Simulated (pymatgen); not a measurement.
# K₂AgF₄ seen with X-rays and with neutrons

K₂AgF₄ in the orthorhombic space group Cmce, a = 6.182 Å, b = 12.632 Å and c = 6.436 Å. Both patterns were computed from this one structure by kinematic theory, for Cu Kα₁ radiation (1.5406 Å) and neutrons of 2.0775 Å (nuclear scattering alone). The axis Q = 4π sin θ/λ doesn’t depend on the wavelength, so lines of the same planes stand at the same place.

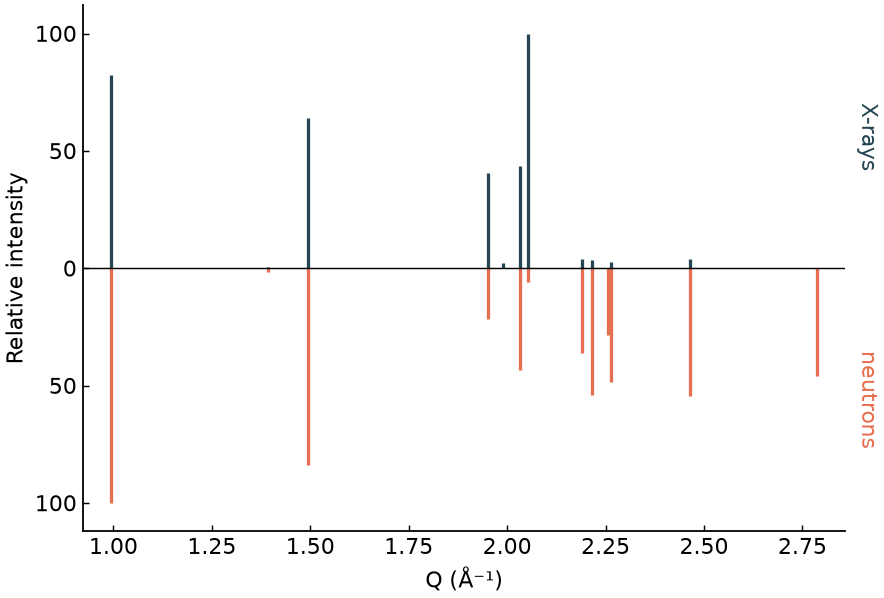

In the range that both cover, (131) (d = 3.061 Å) is the strongest line with X-rays and (020) (d = 6.316 Å) with neutrons. (041) goes from 4 % with X-rays to 54 % with neutrons. (131) goes from 100 % with X-rays to 6 % with neutrons. X-rays scatter from electrons, so Ag with 47 of them outweighs F with 9, and the atoms' scattering falls off towards high Q. Neutrons scatter from nuclei, without such a fall-off, and with scattering lengths that have nothing to do with the number of electrons: 5.9 fm for Ag, 3.7 fm for K and 5.7 fm for F. The X-ray pattern was computed with the atoms at rest, the neutron pattern with B factors of 0.6 to 1.3 Å². Both patterns are scaled to their strongest line in the range shown; lines under about 0.5 % are missing.

Measured cost of the runs behind these results (pymatgen, K2AgF4), all on 1 thread of Arm Neoverse N1, shared host:

| run | wall time |
| --- | --- |
| X-ray powder pattern | 2.1 s |
| neutron powder pattern | 2.1 s |
